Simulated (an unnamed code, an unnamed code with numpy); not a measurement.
# Band extrema and thermoelectric coefficients of ZrO2, part 3 of 3

Wanted: the gap, valleys, effective masses and constant-relaxation-time transport of ZrO2.

unnamed code; DFT PBEsol, scalar-relativistic, plane waves, PAW; PAW set soft_1.

So far, gap on the ground-state mesh (eV): 3.60 in steps 2, 3 and 4.

**7. Search between mesh points**

File input.yaml:

```yaml
crystal:
  lattice:
    - [5.1278971826, 0.0, -0.0193436611]
    - [0.0, 5.2113738804, 0.0]
    - [-0.8640783965, 0.0, 5.2246255406]
  atoms:
    - { symbol: Zr, position: [0.2771583232, 0.043259812, 0.2094666969] }
    - { symbol: Zr, position: [0.7228416768, 0.543259812, 0.2905333031] }
    - { symbol: Zr, position: [0.7228416768, 0.956740188, 0.7905333031] }
    - { symbol: Zr, position: [0.2771583232, 0.456740188, 0.7094666969] }
    - { symbol: O, position: [0.4486542541, 0.7577197759, 0.4795418016] }
    - { symbol: O, position: [0.5513457459, 0.2577197759, 0.0204581984] }
    - { symbol: O, position: [0.5513457459, 0.2422802241, 0.5204581984] }
    - { symbol: O, position: [0.4486542541, 0.7422802241, 0.9795418016] }
    - { symbol: O, position: [0.070011593, 0.3365157866, 0.3413063571] }
    - { symbol: O, position: [0.929988407, 0.8365157866, 0.1586936429] }
    - { symbol: O, position: [0.929988407, 0.6634842134, 0.6586936429] }
    - { symbol: O, position: [0.070011593, 0.1634842134, 0.8413063571] }
kpoints:
  mp_grid: { grid: [4, 4, 4] }
hamiltonian:
  xc: pbesol
  pseudopotentials: { kind: paw, paw: { folder: soft_1 }, xc_functional: pbe }
scf:
  occupations: { method: gaussian, width: 0.01 }
  n_extra_bands: 18
output:
  eigenvalues: true
  eigenstates:
    kpoints:
      - [-0.540652213, 0.0, 0.155857674]
      - [-0.513371497, 0.0, 0.151260726]
      - [-0.540652213, 0.027724817, 0.155857674]
      - [-0.540755122, 0.0, 0.183652991]
      - [-0.521361833, 0.019604406, 0.152607141]
      - [-0.521361833, -0.019604406, 0.152607141]
      - [-0.521434601, 0.0, 0.172261398]
      - [-0.521289066, 0.0, 0.132952885]
      - [-0.54072498, 0.019604406, 0.175511931]
      - [-0.540579445, 0.019604406, 0.136203418]
      - [-0.567932928, 0.0, 0.160454623]
      - [-0.540652213, -0.027724817, 0.155857674]
      - [-0.540549303, 0.0, 0.128062358]
      - [-0.559942592, -0.019604406, 0.159108208]
      - [-0.559942592, 0.019604406, 0.159108208]
      - [-0.559869824, 0.0, 0.139453951]
      - [-0.560015359, 0.0, 0.178762464]
      - [-0.540579445, -0.019604406, 0.136203418]
      - [-0.54072498, -0.019604406, 0.175511931]
basis:
  ecutwfc: 600.0
checkpoint:
  read: start.run
  write: ck
  compress: false
  write_wavefunctions: false
  write_every: 100000
```

Run with:

```bash
$ dft run input.yaml --threads 4 --pin off --max-ram 10240MiB --backend cpu --events-out ev --progress --plain --runs-dir out
```

Numbers of over 12 decimals in the logs are rounded to 6 here.

Output:

```text
[...]
Crystal: 12 atoms, lattice volume = 139.533 Å³
Basis set: ecut = 600 eV, 4651 PW (Γ)
Bands: 66, of which v1, the nominal top of the filled ones, is band 48 counted from 1 (47 counted from 0)
Symmetry: 4 space group operations
[...]
k-points: 30 of 64
[...]
--- Band table (eV; the first three rows and the last of 30) ---
  k-point 0: bands = [... 44 lower, 9.7967, 9.9472, 10.2680, 10.4447, 14.4378, 14.8389, 15.1303, 15.4000, ... 14 higher]
  k-point 1: bands = [... 44 lower, 9.7975, 9.8816, 10.1009, 10.2216, 14.5201, 14.8612, 14.8695, 15.2722, ... 14 higher]
  k-point 2: bands = [... 44 lower, 9.6870, 9.6870, 9.9913, 9.9913, 14.6817, 14.6817, 14.9914, 14.9914, ... 14 higher]
  k-point 29: bands = [... 44 lower, 9.4108, 9.4108, 9.7774, 9.7774, 14.5354, 14.5354, 15.0940, 15.0940, ... 14 higher]
[key lines of the parts left out:]
SCF converged after 2 iterations
Free energy (F): -21023.247072 eV
Fermi energy:    12.242281 eV
```

Run time: 5.7 s. Hardware: 4 threads of Intel Xeon Platinum 8488C (Sapphire Rapids), shared host; peak memory 0.85 GiB.

**8. Curvature at the band edges**

Central differences along 13 directions give the curvature at each extremum. Two step lengths are used, which the caption names.

input.yaml, the sections that differ from step 7:

```yaml
output:
  eigenvalues: true
  eigenstates:
    kpoints:
      - [-0.5, 0.0, 0.0]
      - [-0.493470959, 0.0, -0.001100179]
      - [-0.5, 0.006635327, 0.0]
      - [-0.500024629, 0.0, 0.0066522]
      - [-0.49538327, 0.004691885, -0.000777944]
      - [-0.49538327, -0.004691885, -0.000777944]
      - [-0.495400686, 0.0, 0.003925872]
      - [-0.495365855, 0.0, -0.005481759]
      [... 204 more points cut here ...]
# crystal, kpoints, hamiltonian, scf, basis, checkpoint: as in step 7
```

Output:

```text
[...]
Crystal: 12 atoms, lattice volume = 139.533 Å³
Basis set: ecut = 600 eV, 4651 PW (Γ)
Bands: 66, of which v1, the nominal top of the filled ones, is band 48 counted from 1 (47 counted from 0)
Symmetry: 4 space group operations
[...]
k-points: 30 of 64
[...]
SCF iter   2: F=-21023.247072 eV  HF=-21023.247072 eV  |F-HF|=0.00e0  |Δ(HF+E_count)|=   1.68e-7  Δρ=2.17e-7  dr2=3.70e-11  ethr=1.00e-12  ⟨swp⟩=6.4  Hψ=6363  notcnv=0
SCF 1 converged in 2 iterations: F = -21023.247072 eV  dr2 = 3.70e-11
[...]
SCF converged after 2 iterations
Free energy (F): -21023.247072 eV
[...]
Internal energy: -21023.247072 eV  (E = F + TS)
E sigma→0 (E₀):  -21023.247072 eV
Fermi energy:    12.242281 eV
[...]
--- Band table (eV; the first three rows and the last of 30) ---
  k-point 0: bands = [... 44 lower, 9.7967, 9.9472, 10.2680, 10.4447, 14.4378, 14.8389, 15.1303, 15.4000, ... 14 higher]
  k-point 1: bands = [... 44 lower, 9.7975, 9.8816, 10.1009, 10.2216, 14.5201, 14.8612, 14.8695, 15.2722, ... 14 higher]
  k-point 2: bands = [... 44 lower, 9.6870, 9.6870, 9.9913, 9.9913, 14.6817, 14.6817, 14.9914, 14.9914, ... 14 higher]
  k-point 29: bands = [... 44 lower, 9.4108, 9.4108, 9.7774, 9.7774, 14.5354, 14.5354, 15.0940, 15.0940, ... 14 higher]
```

The job ended after 28 s (4 threads; peak memory 1.7 GiB; 1.8 min of CPU time).

Numbers from this step:

* gap: 3.595 eV
* least direct gap at the extrema: 3.649 eV

Principal masses from central differences at 0.008 and 0.03 1/Å; none where several bands meet, where no mass tensor could be fitted or where the gap at the point is too small for a parabola. Band extrema:

```csv
band,point,k1,k2,k3,valleys in the zone,degeneracy,E - E_VBM (eV),direct gap there (eV),m1 (m_e),m2 (m_e),m3 (m_e),DOS mass of one valley (m_e),conductivity mass (m_e),non-parabolicity (1/eV)
conduction,Y,-0.5,0,0,1,1,3.595,3.677,0.966,0.993,12,2.26,1.41,-
conduction,Γ,0,0,0,1,1,3.993,3.993,0.696,1.2,2.99,1.35,1.15,-
valence,Γ,0,0,0,1,1,0,3.993,1.89,2.09,16.1,3.99,2.8,-
valence,"(0.45,0,0.16)",0.4498,0,0.1574,2,1,-0.0393,3.649,1,1.36,14.1,2.68,1.66,-
```

Cartesian directions of the cell. Directional masses, by row:

```csv
band,point,branch from the edge,offset from the edge (eV),m along 100 (m_e),m along 010 (m_e),m along 001 (m_e),m along 110 (m_e),m along 101 (m_e),m along 011 (m_e),m along 111 (m_e)
conduction,Y,1,0,1.14,0.965,4.6,1.05,1.15,1.6,1.08
conduction,Γ,1,0,1.21,0.695,2.91,0.883,1.54,1.13,1.1
valence,Γ,1,0,14.2,2.08,1.9,3.63,2.83,2.01,2.54
valence,"(0.45,0,0.16)",1,0,10.2,1,1.42,1.83,3.69,1.17,1.95
```

The refined gap is 3.595 eV, within a few meV of the value on the ground-state mesh.

**9. Boltzmann transport at constant relaxation time**

Boltzmann transport with one relaxation time: doping only moves the chemical potential, and τ drops out of the Seebeck and Hall coefficients.

This step: DFT PBEsol, scalar-relativistic, plane waves, PAW; PAW set soft_1 (unnamed code with numpy post-processing).

Numbers from this step:

```
hole density-of-states mass at 300 K     : 3.89 m_e, all valleys
electron density-of-states mass at 300 K : 2.43 m_e, all valleys; rough where light
gap used                                 : 3.595 eV
```

Rigid bands, constant relaxation time; rows that the mesh does not resolve are left out. Transport, by row, the first 40 of 48 rows:

```csv
T (K),"doping (cm^-3, + holes)",mu - E_VBM (eV),S x (uV/K),S y (uV/K),S z (uV/K),sigma/tau x (1/(Ω m s)),sigma/tau y (1/(Ω m s)),sigma/tau z (1/(Ω m s)),kappa_e/tau x (W/(m K s)),kappa_e/tau y (W/(m K s)),kappa_e/tau z (W/(m K s)),S² sigma/tau x (W/(m K² s)),S² sigma/tau y (W/(m K² s)),S² sigma/tau z (W/(m K² s)),"R_H, B along z (cm³/C)",Lorenz number (1e-8 V²/K²),conductivity mass (m_e),minority/majority carriers,mean S with tau ~ 1/DOS (uV/K)
300,-1.00e21,3.745,-66.6,-58,-69.9,2.44e19,1.52e19,7.06e18,1.64e14,1.10e14,4.60e13,1.09e11,5.09e10,3.45e10,-0.00604,2.29,1.81,2.40e-64,-24.4
300,-3.00e20,3.655,-134.3,-108.2,-145.8,7.80e18,6.00e18,2.04e18,4.67e13,3.48e13,1.26e13,1.41e11,7.02e10,4.33e10,-0.0204,1.98,1.6,2.50e-62,-87.2
300,-1.00e20,3.607,-220.2,-187.7,-229,2.56e18,2.24e18,6.46e17,1.43e13,1.13e13,3.91e12,1.24e11,7.88e10,3.39e10,-0.061,1.81,1.55,4.90e-61,-166.6
300,-3.00e19,3.568,-321.8,-286.5,-327.9,7.55e17,6.99e17,1.91e17,4.09e12,3.30e12,1.13e12,7.82e10,5.74e10,2.05e10,-0.203,1.73,1.54,7.20e-60,-264.2
300,-1.00e19,3.538,-416.1,-379.8,-421.1,2.50e17,2.36e17,6.33e16,1.34e12,1.09e12,3.74e11,4.33e10,3.40e10,1.12e10,-0.609,1.7,1.54,7.00e-59,-357
300,-3.00e18,3.506,-519.7,-483.1,-524.4,7.50e16,7.10e16,1.90e16,4.01e11,3.27e11,1.12e11,2.02e10,1.66e10,5.22e9,-2.03,1.7,1.54,8.00e-58,-460.1
300,-1.00e18,3.478,-614.3,-577.6,-618.9,2.50e16,2.37e16,6.32e15,1.33e11,1.09e11,3.72e10,9.43e9,7.91e9,2.42e9,-6.09,1.69,1.54,7.30e-57,-554.6
300,-1.00e17,3.418,-812.7,-776,-817.2,2.50e15,2.37e15,6.32e14,1.33e10,1.09e10,3.72e9,1.65e9,1.43e9,4.22e8,-60.9,1.69,1.54,7.30e-55,-752.9
300,1.00e17,0.1955,859.1,889.2,877.1,1.95e14,2.07e15,1.27e15,1.06e9,1.02e10,6.63e9,1.44e8,1.64e9,9.75e8,53.6,1.69,2.39,7.30e-55,832.4
300,1.00e18,0.1359,660.7,690.8,678.8,1.95e15,2.07e16,1.27e16,1.06e10,1.02e11,6.63e10,8.50e8,9.88e9,5.84e9,5.36,1.69,2.39,7.30e-57,634.1
300,3.00e18,0.1074,566.2,596.2,584.2,5.84e15,6.21e16,3.80e16,3.17e10,3.06e11,1.99e11,1.87e9,2.21e10,1.30e10,1.79,1.69,2.39,8.10e-58,539.7
300,1.00e19,0.076,462.8,492.7,480.8,1.94e16,2.07e17,1.27e17,1.06e11,1.02e12,6.62e11,4.16e9,5.03e10,2.93e10,0.535,1.69,2.39,7.20e-59,437
300,3.00e19,0.0469,369.2,398.6,387.2,5.79e16,6.22e17,3.79e17,3.17e11,3.05e12,1.98e12,7.89e9,9.89e10,5.68e10,0.178,1.68,2.39,7.80e-60,345.1
300,1.00e20,0.0131,269,296.6,286.6,1.89e17,2.08e18,1.26e18,1.06e12,1.01e13,6.56e12,1.37e10,1.83e11,1.03e11,0.0525,1.68,2.4,6.30e-61,250.6
300,3.00e20,-0.0223,183.4,205.2,199,5.37e17,6.30e18,3.72e18,3.28e12,3.04e13,1.95e13,1.81e10,2.65e11,1.48e11,0.0168,1.68,2.4,5.40e-62,177
300,1.00e21,-0.0782,112.7,105.4,109.8,1.58e18,2.10e19,1.22e19,1.29e13,1.09e14,6.91e13,2.01e10,2.34e11,1.47e11,0.00417,1.83,2.43,1.90e-63,105.1
600,-1.00e21,3.725,-124.8,-118.9,-142.2,2.25e19,1.46e19,6.64e18,2.57e14,1.92e14,9.18e13,3.51e11,2.06e11,1.34e11,-0.00607,2.06,1.93,3.00e-32,-67.1
600,-3.00e20,3.622,-210.7,-190.7,-226.6,7.26e18,5.11e18,2.02e18,7.77e13,6.00e13,2.52e13,3.22e11,1.86e11,1.04e11,-0.0205,1.89,1.76,7.30e-31,-148.5
600,-1.00e20,3.552,-300.7,-275.8,-316.3,2.45e18,1.82e18,6.69e17,2.54e13,1.98e13,8.08e12,2.21e11,1.38e11,6.70e10,-0.0615,1.8,1.71,8.50e-30,-237
600,-3.00e19,3.485,-403,-376.3,-418.4,7.36e17,5.58e17,2.00e17,7.55e12,5.92e12,2.39e12,1.20e11,7.90e10,3.50e10,-0.205,1.77,1.7,1.00e-28,-338.6
600,-1.00e19,3.426,-497.3,-470.1,-512.6,2.46e17,1.87e17,6.66e16,2.51e12,1.97e12,7.93e11,6.07e10,4.14e10,1.75e10,-0.615,1.76,1.69,9.60e-28,-432.6
600,-3.00e18,3.364,-600.9,-573.5,-616.2,7.37e16,5.63e16,2.00e16,7.52e11,5.91e11,2.37e11,2.66e10,1.85e10,7.58e9,-2.05,1.76,1.69,1.10e-26,-536.1
600,-1.00e18,3.307,-695.5,-668.1,-710.8,2.46e16,1.88e16,6.65e15,2.51e11,1.97e11,7.91e10,1.19e10,8.39e9,3.36e9,-6.15,1.76,1.69,9.70e-26,-630.7
600,-1.00e17,3.188,-893.9,-866.5,-909.2,2.46e15,1.88e15,6.65e14,2.51e10,1.97e10,7.91e9,1.96e9,1.41e9,5.50e8,-61.5,1.75,1.69,9.80e-24,-829.1
600,1.00e17,0.4481,1013,949.2,955.2,2.03e14,2.01e15,1.22e15,3.80e9,1.61e10,1.05e10,2.08e8,1.81e9,1.11e9,38.1,1.48,2.46,9.80e-24,928.4
600,1.00e18,0.329,814.4,750.8,756.7,2.03e15,2.01e16,1.22e16,3.80e10,1.61e11,1.05e11,1.35e9,1.13e10,6.98e9,3.81,1.48,2.46,9.70e-26,730
600,3.00e18,0.2722,719.8,656.1,662.1,6.10e15,6.03e16,3.66e16,1.14e11,4.82e11,3.15e11,3.16e9,2.59e10,1.60e10,1.27,1.48,2.46,1.10e-26,635.4
600,1.00e19,0.2097,616.4,552.3,558.4,2.03e16,2.01e17,1.22e17,3.80e11,1.61e12,1.05e12,7.72e9,6.13e10,3.80e10,0.38,1.48,2.46,9.70e-28,531.8
600,3.00e19,0.1523,522.5,457.7,463.9,6.10e16,6.02e17,3.66e17,1.14e12,4.83e12,3.16e12,1.67e10,1.26e11,7.87e10,0.126,1.48,2.46,1.10e-28,437.5
600,1.00e20,0.088,421.6,353.9,360.7,2.04e17,2.00e18,1.22e18,3.82e12,1.62e13,1.05e13,3.62e10,2.51e11,1.58e11,0.0372,1.49,2.47,9.20e-30,335.1
600,3.00e20,0.0252,334.7,259.2,267.4,6.17e17,5.99e18,3.64e18,1.16e13,4.95e13,3.19e13,6.92e10,4.02e11,2.60e11,0.0118,1.51,2.48,9.10e-31,243.5
600,1.00e21,-0.0587,253.8,155.6,167.2,2.22e18,1.94e19,1.20e19,3.96e13,1.76e14,1.10e14,1.43e11,4.71e11,3.35e11,0.00302,1.61,2.51,5.40e-32,144.3
900,-1.00e21,3.692,-163.6,-162.6,-197.2,2.03e19,1.35e19,6.54e18,2.86e14,2.23e14,1.25e14,5.42e11,3.57e11,2.54e11,-0.00621,1.75,2.1,2.20e-21,-105.1
900,-3.00e20,3.568,-258.2,-248.4,-288.1,6.52e18,4.48e18,1.98e18,8.97e13,7.20e13,3.70e13,4.35e11,2.77e11,1.65e11,-0.0209,1.7,1.95,3.70e-20,-194.3
900,-1.00e20,3.473,-350.2,-337.2,-379.2,2.21e18,1.55e18,6.62e17,3.01e13,2.44e13,1.22e13,2.71e11,1.76e11,9.52e10,-0.0627,1.67,1.91,3.80e-19,-285
900,-3.00e19,3.376,-453,-438.8,-481.7,6.68e17,4.72e17,1.99e17,9.04e12,7.36e12,3.65e12,1.37e11,9.09e10,4.61e10,-0.209,1.66,1.89,4.40e-18,-387.3
900,-1.00e19,3.29,-547.4,-532.9,-576,2.23e17,1.58e17,6.62e16,3.01e12,2.46e12,1.21e12,6.68e10,4.49e10,2.20e10,-0.627,1.66,1.89,4.00e-17,-481.6
900,-3.00e18,3.196,-651,-636.4,-679.6,6.70e16,4.75e16,1.98e16,9.04e11,7.37e11,3.64e11,2.84e10,1.92e10,9.17e9,-2.09,1.66,1.89,4.40e-16,-585.2
900,-1.00e18,3.111,-745.7,-731,-774.2,2.23e16,1.58e16,6.62e15,3.01e11,2.46e11,1.21e11,1.24e10,8.46e9,3.97e9,-6.27,1.66,1.89,4.00e-15,-679.9
900,-1.00e17,2.933,-944.1,-929.4,-972.6,2.23e15,1.58e15,6.62e14,3.01e10,2.46e10,1.21e10,1.99e9,1.37e9,6.26e8,-62.7,1.66,1.89,4.00e-13,-878.3
```

Mean of the diagonal. Table of Seebeck coefficient by p-type doping:

```csv
p-type doping (cm^-3),300 K (μV/K),600 K (μV/K),900 K (μV/K)
1.0e17,875,972,1020
1.0e18,677,774,822
3.0e18,582,679,727
1.0e19,479,576,624
3.0e19,385,481,529
1.0e20,284,379,425
3.0e20,196,287,331
1.0e21,109,192,229
```

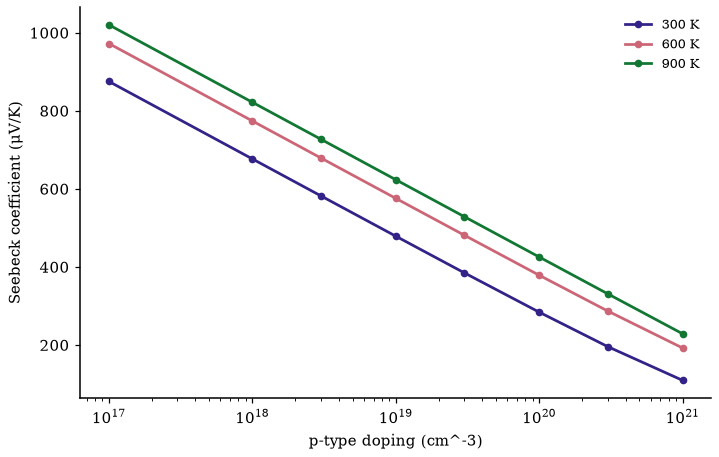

Seebeck coefficient, plotted against p-type doping.

The density of states has structure finer than the step of the table below, so its rows give means over 0.25 eV, whole bins alone (the curve runs from -1.5 to 5.06 eV). Peaks (eV: height): -1.300: 15.3, -0.940: 15.4, -0.620: 15.1, 4.260: 8.48, 4.700: 10.4.

The density of states by energy, zero at the valence-band maximum; means over each step:

```csv
energy (eV),density of states (states/eV/cell)
-1.25,12.6
-1.00,12.8
-0.75,13.3
-0.50,9.66
-0.25,3.43
0.00,0.987
0.25,0
0.50,0
0.75,0
1.00,0
1.25,0
1.50,0
1.75,0
2.00,0
2.25,0
2.50,0
2.75,0
3.00,0
3.25,0
3.50,0.0589
3.75,1.58
4.00,3.92
4.25,7.40
4.50,6.99
4.75,9.53
```

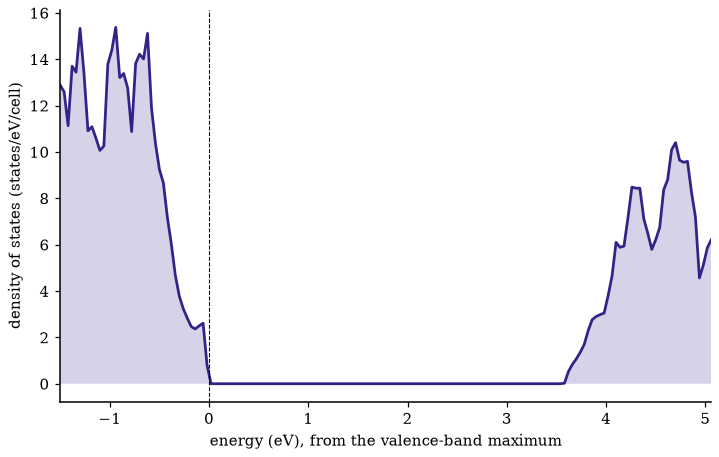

Density of states against energy.

Settings: bands on 6×6×6 points, 480 star functions (5 a point), sums on 33×33×33; no shift of the gap.

The thermal density-of-states mass of electrons, 2.4 mₑ, agrees with 2.3 mₑ from the curvature and the valley count.

**10. Summary of results**

- gap: 3.595 eV, indirect
- valence-band maximum: Γ
- conduction-band minimum: Y
- electron masses (mₑ): 0.966, 0.993, 12
- hole masses (mₑ): 1.89, 2.09, 16.1
- Seebeck coefficient at 300 K, n-type 1e19 cm⁻³ (x, y, z): -416, -380, -421 µV/K
- Seebeck coefficient at 300 K, p-type 1e19 cm⁻³ (x, y, z): 463, 493, 481 µV/K

What this shows: ZrO2 has an indirect gap of 3.60 eV at this level, from Γ to Y, with conductivity masses of 1.4 mₑ (from the curvature) for electrons and 2.8 mₑ for holes. The conduction valley is strongly anisotropic: its heaviest mass is 12 times its lightest. At 1e20 cm⁻³ and 300 K the power factor over τ is larger for holes, by a factor of 1.3; equal relaxation times are assumed, which favours heavy bands. Between 1e17 and 1e18 cm⁻³ the Seebeck coefficient of holes falls by 198 µV/K, the (k/e) ln 10 = 198 µV/K a decade of a non-degenerate gas. Semilocal functionals usually give gaps that are too small, and light masses that are too light along with them. Spin–orbit coupling is left out, which can shift and split bands of the heavier elements. The PAW files were made for PBE, whichever functional acts on the valence electrons.

[Launcher and loader lines and one remark on files are left out of these logs.]

[Logs are printed without paths, hosts, clocks, repeated set-up lines and the standing remarks that a program may print on its own settings, such as how far it seeks lower states.]

[Hosts, paths, dates, database ids (printed as entryN), source tags and the programs' standing remarks are cut or masked in the printed files.]
